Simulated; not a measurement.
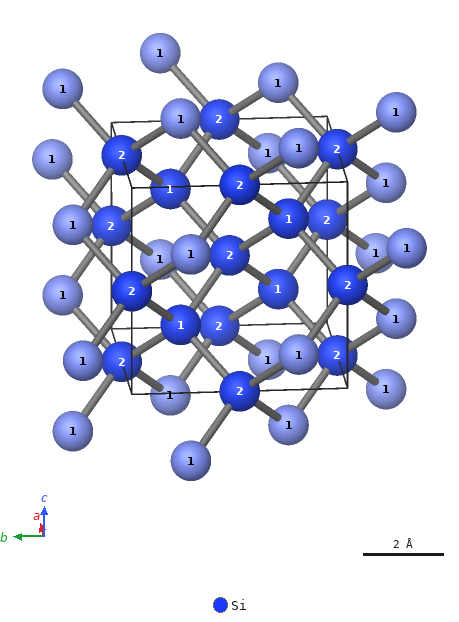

The structure as given in the input (ball-and-stick view of the cell 4 times as large as that of the calculation, set on its symmetry axes, seen at an oblique angle; neighbours outside the cell are drawn fainter; atoms are numbered from 1 in the order of the input). Near neighbours in the crystal (not all of them lie inside the picture): Si has 4 Si at 2.35 Å.

Si (charge +0.1): single-point calculation

- system: Si (Fd-3m, 2 atoms in the cell, total charge +0.1)
- method: DFT PBE, scalar-relativistic, plane waves, PAW, no spin polarisation

The structure derives from an entry of the Crystallography Open Database. Figures and captions count atoms from 1; the log counts them from 0 in places.

### The input
```yaml
crystal:
  lattice:
    - [0.0, 2.71356, 2.71356]
    - [2.71356, 0.0, 2.71356]
    - [2.71356, 2.71356, 0.0]
  atoms:
    - { symbol: Si, position: [0.75, 0.75, 0.75] }
    - { symbol: Si, position: [0.5, 0.5, 0.5] }
total_charge: 0.1
basis:
  ecutwfc: 420
  fft_grid_basis: typed
kpoints:
  mp_grid: { grid: [12, 12, 12] }
hamiltonian:
  xc: pbe
scf:
  occupations: { method: gaussian, width: 0.05 }
output:
  forces: true
  stress: true
  eigenvalues: true
  bader: true
  write_density: true
  volumetric_format: npy
```

Run on 2 threads of Intel Xeon @ 2.50GHz (Skylake/Cascade Lake), 32 GiB of memory available, shared host.

Run as:
```bash
dft run input.yaml --threads 2 --pin off --max-ram 4096MiB --backend cpu --events-out ev --progress --plain --runs-dir out
```

### Output
```
Engine: dft, x86_64-unknown-linux-gnu
Pseudopotentials: kind: paw
Pseudopotential: Si, paw, valence charge 4, recommended cutoff 420 eV (normal), Si.paw
Functional definition: PBE
  parameter kappa = 0.804
  parameter beta = 0.06672455060314922
  exchange = pbe_x(kappa = kappa, mu = beta*pi^2/3)
  correlation = pbe_c(beta = beta)
Crystal: 2 atoms, lattice volume = 39.962 Å³
Basis set: ecut = 420 eV, 749 PW (Γ), exchange–correlation on 54×54×54 points (8 copies of the dense FFT grid, shifted against one another)
Bands: 8, of which v1, the nominal top of the filled ones, is band 4 counted from 1 (3 counted from 0)
Symmetry: 48 space group operations
Space group: Fd-3m (ITA 227), of the structure as read, at distance tolerance 3.4e-5 Å
k-points: 72 of 1728
Non-local potential: Si, projectors of the file, l = 0: 2, l = 1: 2, l = 2: 2
PAW form: soft (Blöchl's): semilocal exchange-correlation on the pseudo side does not see the compensation charge
PAW one-centre angular grid: Si, 110 points (default); XC on 64 Gauss nodes
Initial density: superposition of atomic densities (neutral atoms scaled as one to the charged cell's electrons: chi_scale 0, normalization atom), corrected by the library's trained network
Initial wavefunctions: pseudopotential atomic-orbital guess
Functional: x = pbe(κ = 0.804, μ = 0.2195149727645171), c = pbe(β = 0.06672455060314922)
SCF iter   1: F=—  HF=-1272.207138 eV  |F-HF|=—  |Δ(HF+E_count)|=         —  Δρ=1.53e-3  dr2=5.64e-4  ethr=1.77e-3  ⟨swp⟩=6.0  Hψ=5134  notcnv=0
preconditioner: auto → none  [insulator: Δε(μ)=0.116 eV  Ē_g=9.506 eV  σ=0.050 eV  W_gap=0.78  n_scr=8 (ndim 8)  ℏωp=16.5 eV  f_vac=0.000  D(μ)=0.19/eV (n_scr^D=0)  ε∞_Penn≈4.0]
SCF iter   2: F=—  HF=-1272.207434 eV  |F-HF|=—  |Δ(HF+E_count)|=   2.96e-4  Δρ=7.03e-4  dr2=1.21e-4  ethr=7.14e-6  ⟨swp⟩=1.9  Hψ=1335  notcnv=0
SCF iter   3: F=—  HF=-1272.207470 eV  |F-HF|=—  |Δ(HF+E_count)|=   3.63e-5  Δρ=9.28e-5  dr2=2.68e-6  ethr=1.54e-6  ⟨swp⟩=2.0  Hψ=849  notcnv=0
SCF iter   4: F=—  HF=-1272.207470 eV  |F-HF|=—  |Δ(HF+E_count)|=   1.08e-7  Δρ=4.49e-5  dr2=6.04e-7  ethr=3.40e-8  ⟨swp⟩=1.0  Hψ=573  notcnv=0
iter 5 did not close the SCF: its close was put off for the readings that it lacked (scf_convergence_deferred on its scf_iter line)
SCF iter   5: F=-1272.207470 eV  HF=-1272.207470 eV  |F-HF|=2.29e-10  |Δ(HF+E_count)|=   1.13e-8  Δρ=3.39e-6  dr2=3.20e-9  ethr=7.64e-9  ⟨swp⟩=2.0  Hψ=851  notcnv=0
SCF iter   6: F=-1272.207470 eV  HF=-1272.207470 eV  |F-HF|=7.50e-12  |Δ(HF+E_count)|=  5.85e-10  Δρ=4.61e-7  dr2=5.03e-11  ethr=4.05e-11  ⟨swp⟩=1.2  Hψ=1802  notcnv=0
SCF 1 converged in 6 iterations: F = -1272.207470 eV  dr2 = 5.03e-11
  greatest PAW one-centre occupation: 0.635 electrons in one spin orbital (limit 2), on the Si atom at site 1 (counted from 0), in its partial waves of l = 0
```

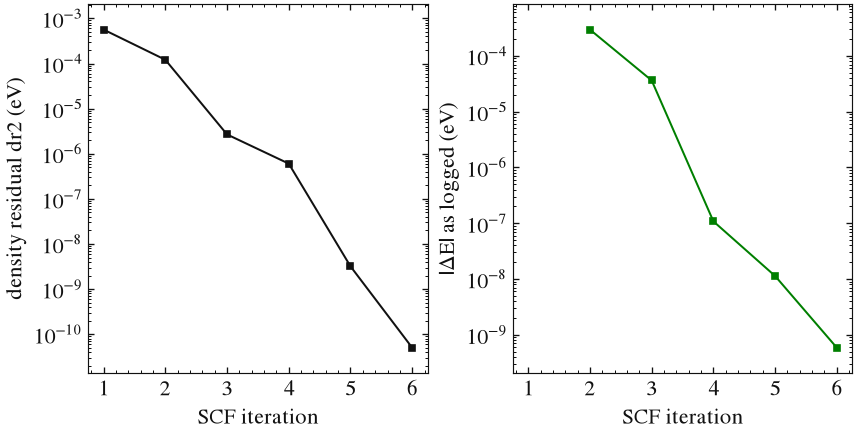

Convergence of the self-consistent field: density residual dr2 and size of the energy change against the SCF iteration. The residual falls at every step.

```
SCF converged after 6 iterations
Free energy (F): -1272.207470 eV
Harris-Foulkes:  -1272.207470 eV  (|F-HF|=7.50e-12)
Internal energy: -1272.207233 eV  (E = F + TS)
E sigma→0 (E₀):  -1272.207352 eV
Entropy (-TS):   -0.000238 eV (-0.119 meV/atom)
Fermi energy:    5.697738 eV
--- Per-component energies (eV) ---
  E_band       = 8.840320
  E_kinetic    = 79.436103
  E_local      = -54.306820  (includes V_loc(G=0)·N_el)
  E_nonlocal   = 51.691292
  E_hartree    = 14.581900
  E_xc         = -109.429614
  E_vxc        = -92.252880  (∫ρ·V_xc dr)
  E_paw        = -1025.497543  (= ΣΔE_a)
  E_vpaw       = -4.891158  (= ΣTr[D̂ρ^β])
  E_aug_tail   = 0.000012  (compensation charges beyond the density's cutoff)
  E_ewald      = -228.682563
  E_smearing   = -0.000238  (= −TS)
  E_closure    = -0.000000  (closes the sum)
  E_deformation_potential = 1.259400  (in the stress; not in F)
  Σ components = -1272.207470   (vs F -1272.207470, Δ=0.00e0)
--- Forces (eV/Å), atoms counted from 1 ---
  atom   1  Si    -0.00000000     0.00000000     0.00000000
  atom   2  Si    -0.00000000    -0.00000000     0.00000000
  max |Σ_I F_I| component: 2.22e-16 eV/Å
--- Stress (GPa, compression-positive) ---
        3.138219      -0.000000       0.000000
        0.000000       3.138219      -0.000000
        0.000000      -0.000000       3.138219
  P = ⅓ Tr σ = 3.1382 GPa (31.382 kbar)
--- Band table (eV; the first three rows and the last of 72) ---
  k-point 0: bands = ["-5.7217", "6.2332", "6.2332", "6.2332", "8.8255", "8.8255", "8.8255", "9.6214"]
  k-point 1: bands = ["-5.6307", "5.3796", "6.0908", "6.0908", "8.8697", "9.0356", "9.0356", "10.2829"]
  k-point 2: bands = ["-5.3606", "3.8616", "5.7861", "5.7861", "8.6146", "9.4704", "9.4704", "11.7099"]
  k-point 71: bands = ["-1.4184", "-1.4184", "2.4067", "2.4067", "10.5437", "10.5437", "11.2695", "11.2695"]
--- Bader charges: 2 sites ---
  site symbol  charge [e]  shift [e]
     0     Si      0.0501     0.0000
     1     Si      0.0499     0.0000
  estimated error of the sums over rays = 1.1e-4 e
```

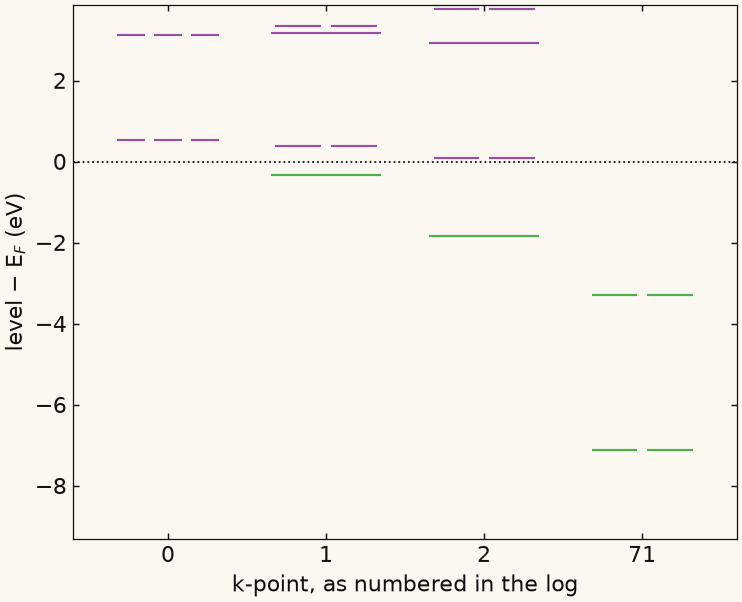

Kohn–Sham levels near the Fermi level (dotted) at the few k-points that the log prints; levels within 0.02 eV of each other stand side by side. The system is metallic on the full mesh.

### Summary

| quantity | value |
| --- | --- |
| outcome | converged |
| space group (tolerance 0.01 Å) | Fd-3m (227) |
| electrons treated | 7.900 |
| free energy | −1272.2075 eV |
| Fermi energy | 5.698 eV |
| gap on the k-point mesh | none (metallic) |
| pressure | 3.14 GPa |
| largest force (length of the vector) | under 0.001 eV/Å |
| wall time | 20 s (CPU time 40 s) |
| peak memory | 0.36 GiB |
